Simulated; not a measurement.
# Bands of SnPbTeSe along high-symmetry lines

SnPbTeSe in the trigonal space group R3m, with a = 4.380 Å and c = 21.444 Å. The bands below were calculated with the PBEsol functional (a plane-wave cutoff of 420 eV and 9 × 9 × 9 k-points). Dots are the computed points. Zero is the top of the valence band.

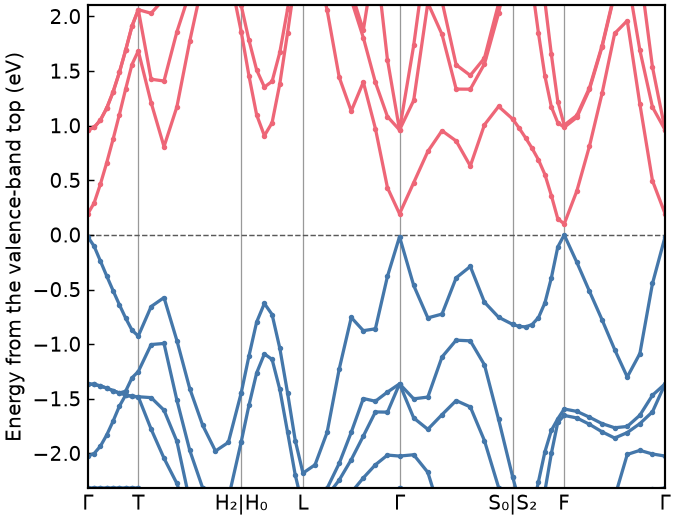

**Where on the path is the highest filled state?** At F.

**Where is the bottom of the conduction band?** At F.

**Is the gap on this path direct, and how large is it?** Direct, 0.10 eV.

The run leaves out spin–orbit coupling, which for Pb and Te splits and shifts bands noticeably. The run says nothing on whether this crystal structure is the stable one.

Measured cost of the runs behind these results (PBEsol, SnTePbSe, 4 atoms, k-mesh 9×9×9, cutoff 420 eV), all on 2 threads of Intel Xeon Platinum 8259CL at 2.50GHz (Skylake/Cascade Lake), shared host:

| run | dense mesh | wall time |
| --- | --- | --- |
| cell relaxation | – | 1.9 min |
| SCF, dense-mesh levels and bands, from a saved state | 18×18×18 | 1.7 min |
